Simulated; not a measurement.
# SrMoO₃: reflectivity from infrared to ultraviolet

SrMoO₃ in the cubic space group Pm3̄m, with a = 3.953 Å. The program computed the response with PBEsol and spin–orbit coupling, for independent particles, on a mesh of 10 × 10 × 10 k-points with the bands interpolated in between. The carriers enter as a Drude term with a damping of 0.05 eV, which is set by hand.

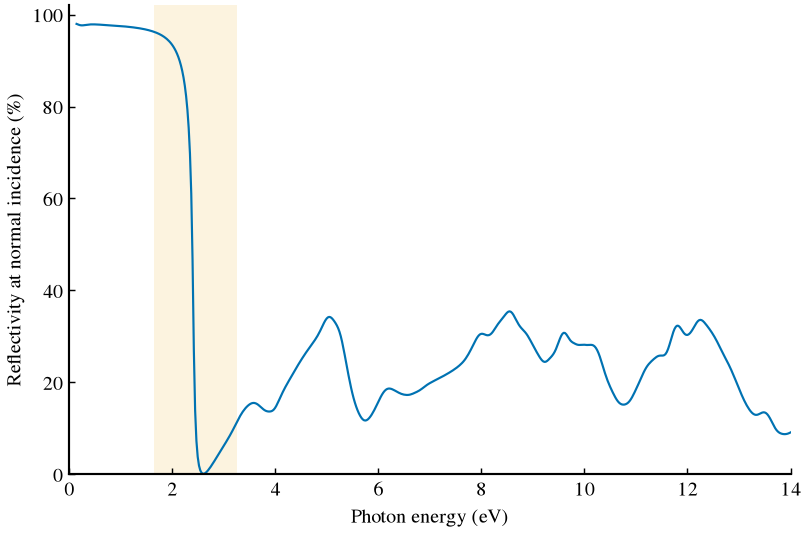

At 0.5 eV the metal reflects 98 % of the light. Within the visible range (shaded) the value runs between 0 and 96 %. Reflectivity falls under one half at 2.4 eV. The carriers alone would have a plasma energy of 5.6 eV; transitions between bands shape the curve as well.

Local fields are left out.

Run time: 8.2 min on 4 threads of Intel Xeon at 2.50GHz (Skylake/Cascade Lake), shared host (SCF, optical response and bands, PBEsol, spin-orbit, SrMoO3, 5 atoms, k-mesh 8×8×8, cutoff 420 eV, dense mesh 10×10×10).
